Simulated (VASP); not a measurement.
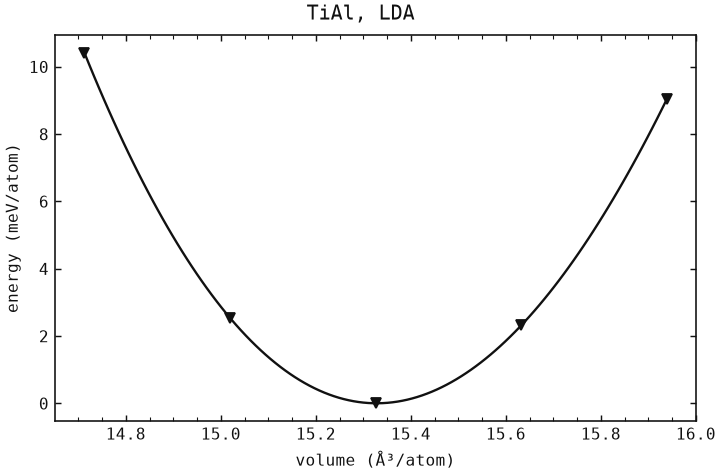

The figure shows the energy against volume for TiAl, space group P4/mmm (No. 123).

Starting cell:
```cif
data_structure
_symmetry_space_group_name_H-M 'P 1'
_symmetry_Int_Tables_number 1
_cell_length_a 2.7770
_cell_length_b 2.7770
_cell_length_c 3.9747
_cell_angle_alpha 90.000
_cell_angle_beta 90.000
_cell_angle_gamma 90.000
_cell_volume 30.65
loop_
_atom_site_label
_atom_site_type_symbol
_atom_site_fract_x
_atom_site_fract_y
_atom_site_fract_z
_atom_site_occupancy
Ti1 Ti 0.00000 0.00000 0.00000 1
Al1 Al 0.50000 0.50000 0.50000 1
```

Computed with VASP 6.6.1: plane-wave DFT, no spin polarisation; energies at scaled volumes of the given cell, shape and fractions fixed, counted from the fit's minimum, third-order Birch-Murnaghan fit. Level: LDA.

- k mesh: 8×8×6
- occupations: Fermi–Dirac
- smearing width: 0.05 eV
- potentials: VASP PAW LDA potentials, recommended
- wave cutoff: 520 eV

From this curve and the settings, what does the calculation give for the pressure at the same points?

The pressure falls from 5.57 GPa at volume 14.71 Å³/atom to −4.63 GPa at 15.94 Å³/atom, and changes sign near 15.32 Å³/atom.

```json
{"volume (Å³/atom)": "14.71", "pressure (GPa)": "5.57"}
{"volume (Å³/atom)": "15.02", "pressure (GPa)": "2.64"}
{"volume (Å³/atom)": "15.33", "pressure (GPa)": "-0.02"}
{"volume (Å³/atom)": "15.63", "pressure (GPa)": "-2.43"}
{"volume (Å³/atom)": "15.94", "pressure (GPa)": "-4.63"}
```

Keep in mind: shape and atomic fractions are frozen while scaling, which makes layered, chain and framework solids too stiff.

Timing: 6 timed runs behind this (LDA equation of state; inputs of 2 atoms) needed 12 to 61 s of wall time each (median 12 s), on one MPI rank of Intel Xeon Platinum 8259CL (Skylake/Cascade Lake). Launch command: `mpirun -np 1 vasp_std > vasp.out`. The hosts were shared with other jobs.
